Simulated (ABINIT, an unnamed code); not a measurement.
Al2O3 (R-3), treated twice.

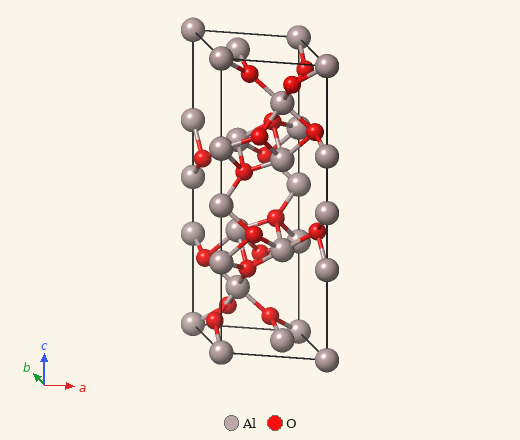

The structure (aluminium light grey, oxygen red). Bonds to atoms that aren't drawn are left out. Some periodic images of atoms are drawn too.

It takes space group R-3 (No. 148, trigonal). Conventional cell: a = 4.798 Å, b = 4.798 Å, c = 13.388 Å, α = 90.00°, β = 90.00°, γ = 120.00°. Nearest to Al lie 6 O at 1.91 Å. Nearest to Al lie 6 O at 1.92 Å. Nearest to Al lie 6 O at 1.83 to 2.00 Å. Nearest to O lie 4 Al at 1.83 to 2.00 Å. Farther neighbours and most contacts between anions are not listed.

```xyz
10
Lattice="2.3988 1.3849 4.4627 -2.3988 1.3849 4.4627 0.0000 -2.7699 4.4627" Properties=species:S:1:pos:R:3 pbc="T T T"
Al    0.0000    0.0000    0.0000
Al    0.0000    0.0000    6.6941
Al    0.0000    0.0000    9.2806
Al    0.0000    0.0000    4.1075
O     0.6910   -1.2973    5.4640
O     1.4690   -0.0502    7.9241
O    -0.7780   -1.2471    7.9241
O     0.7780    1.2471    5.4640
O    -1.4690    0.0502    5.4640
O    -0.6910    1.2973    7.9241
```

The cell and positions are those that the Materials Project relaxed with its own functionals (PBE, PBE+U or r2SCAN), kept fixed. This is not the form that Al2O3 usually takes at ambient conditions.

The first (ABINIT, G0W0 on LDA, norm-conserving files, 2×2×2 mesh, 82 bands, screening to 114.3 eV, Godby-Needs plasmon pole) moved the gap on the mesh from 6.04 eV to 8.49 eV.

**Question.** What gap does the second give (ABINIT, G0W0 on LDA, norm-conserving files, 2×2×2 mesh, 82 bands, screening to 114.3 eV, contour deformation)?

8.51 eV, that is +0.02 eV from the first. These two treatments agree here; that need not hold for other pole counts or grids.

In the G0W0 run levels were corrected at 1 k point alone, so a gap called «on the mesh» is the least over those, and an edge elsewhere would be missed.

The 2×2×2 mesh is coarse for this cell, which bears on the long-range parts of exchange and screening.

Wall times in the study that this comes from, which may hold more runs than are used here (ABINIT, LDA, Al2O3, 10 atoms, cutoff 36 Ha), all on 4 MPI ranks of Arm Neoverse V1, shared host:

| run | k-mesh | bands | screening cutoff | frequencies | wall time |
| --- | --- | --- | --- | --- | --- |
| SCF | 6×6×6 | – | – | – | 1.7 min |
| states at fixed density | 2×2×2 | 184 | – | – | 53 s |
| screening | 2×2×2 | 82 | 4.2 Ha | plasmon pole | 19 s |
| G0W0 self-energy | 2×2×2 | 82 | 4.2 Ha | plasmon pole | 3.6 s |
| screening | 2×2×2 | 82 | 4.2 Ha | – | 22 s |
| G0W0 self-energy | 2×2×2 | 82 | 4.2 Ha | contour deformation | 3.1 s |

Each time is that of one step. Some steps read the files of earlier runs, which need not all be listed here.

[Paths, hosts, dates, memory and timing lines, banners, echoed tables and standing remarks are left out of the program output.]

[Logs are printed without paths, hosts, clocks, repeated set-up lines and the standing remarks that a program may print on its own settings, such as how far it seeks lower states.]

[Runs of the session that timed out or met a known fault of the program may be left out.]

[Hosts, paths, dates, database ids (printed as entryN), source tags and the programs' standing remarks are cut or masked in the printed files.]

[G0W0 gaps are taken among the corrected bands and points alone; a level outside them can change the order at an edge.]

[Where the unnamed code stands beside ABINIT at settings called matched, ABINIT's density can come from a denser mesh and the files from another edition; pairs whose starting gaps differed by over 0.03 eV were left out, so agreement reads better than it is.]
